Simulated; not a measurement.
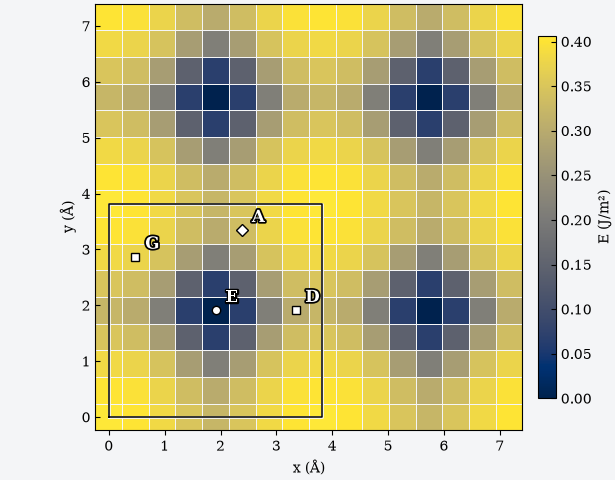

A bilayer of two SnO sheets, the upper one turned by 180 degrees about the normal (8 atoms in the cell). The upper layer of a bilayer is slid over the lower one; relaxed at each slide: the heights of all atoms; the origin of the map has Sn5 above Sn4. Places are given modulo a cell vector. The map is drawn in real space over the plane of the slide. The grid has 8 × 8 points; 15 points were computed and 49 follow by symmetry. Energies are in J/m², from the lowest grid point. The relaxed layer distance jumps between some neighbouring points. All numbers below come from DFT PBE+D3(BJ), scalar-relativistic, plane waves, PAW. Settings: cutoff 420 eV, k-mesh 7×7×1, gaussian smearing 0.05 eV, no spin polarisation.

Drawn: one coloured cell a grid point, the outline of one cell of the 2 × 2 shown, lettered points.

Question: Is G the lowest point of the computed grid?

Answer: No. G lies 0.375 J/m² above the lowest grid point, which is at (4/8, 4/8) of the cell vectors.

Question: Rank the lettered points by energy, lowest first.

Answer: E (0.000 J/m²), D (0.301 J/m²), A (0.334 J/m²), G (0.375 J/m²).

PAW datasets: the set soft_1.

Timing: the run behind this (8 atoms in its input) took 40 min of wall time on 2 threads of Arm Neoverse N1. Launch command: `dft run input.yaml --threads 2 --pin off --max-ram 6144MiB --backend cpu --events-out ev --progress --plain --runs-dir out`. The host was shared with other jobs. The program was a development build.
